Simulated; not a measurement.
# Birefringence of Al₂O₃

Corundum (Al₂O₃), space group R3̄c (No. 167), with a = 4.774 Å and c = 13.015 Å. The program computed the response with PBEsol, from independent transitions between the bands, on a mesh of 8 × 8 × 8 k-points with the bands interpolated in between.

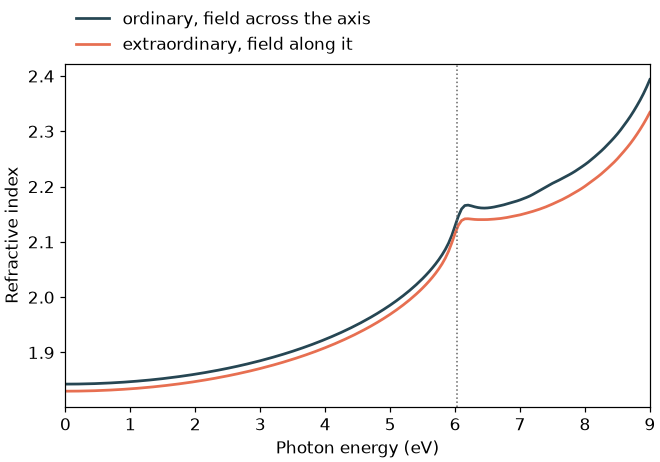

| photon energy (eV) | ordinary | extraordinary | difference |
| --- | --- | --- | --- |
| 0 | 1.843 | 1.830 | −0.013 |
| 1 | 1.847 | 1.834 | −0.013 |
| 2 | 1.861 | 1.847 | −0.014 |
| 3 | 1.885 | 1.871 | −0.014 |
| 4 | 1.924 | 1.909 | −0.015 |

In this calculation the crystal is optically negative below the gap: light polarised along the optic axis sees the lower index, and the difference far below the gap is −0.013. At 5.9 eV, just below the smallest vertical gap of 6.03 eV, it is −0.015. The dotted line marks that gap. Local fields are left out. They act differently on the two directions and can change the difference.

Excitons, which would raise the index near the gap, are left out. PBEsol as a rule gives too small a gap, and with it too large a refractive index.

The run (SCF, optical response and bands, PBEsol, Al2O3, 10 atoms, k-mesh 6×6×6, cutoff 420 eV, dense mesh 8×8×8) took 36 s on 4 threads of Arm Neoverse V2, shared host.
